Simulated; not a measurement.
# How the atoms sit in Pt₃Ge

Pt₃Ge in the monoclinic space group C2/m; a = 7.835 Å, b = 7.824 Å, c = 5.474 Å and β = 134.1°. Cell and atoms were relaxed with PBEsol.

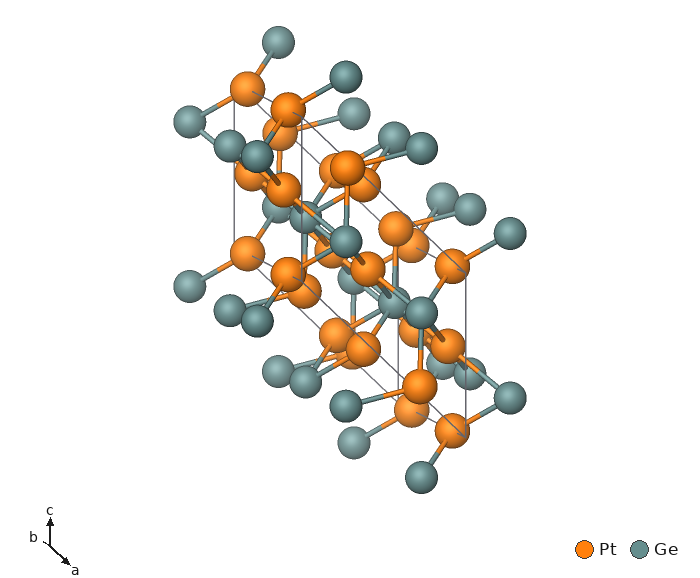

Thin lines mark the conventional cell. Atoms beyond the cell are drawn where they complete the neighbours of those inside.

Of the 12 Pt atoms in the cell, 4 have four Ge neighbours, two at 2.57 Å and two at 2.97 Å, in a flat square. The other 8 have two Ge neighbours, 2.45–2.59 Å away. Each Ge is bound to eight Pt. The bonds link all atoms into one three-dimensional net.

The conventional cell holds 4 formula units in 241.2 Å³, which makes a density of 18.12 g/cm³. The structure is taken as given: this run doesn't tell whether it is the form that the compound takes at room conditions.

Measured cost: 4.5 min on 4 threads of Arm Neoverse V2, shared host (cell relaxation, PBEsol, GePt3, 8 atoms, k-mesh 9×9×10, cutoff 420 eV).
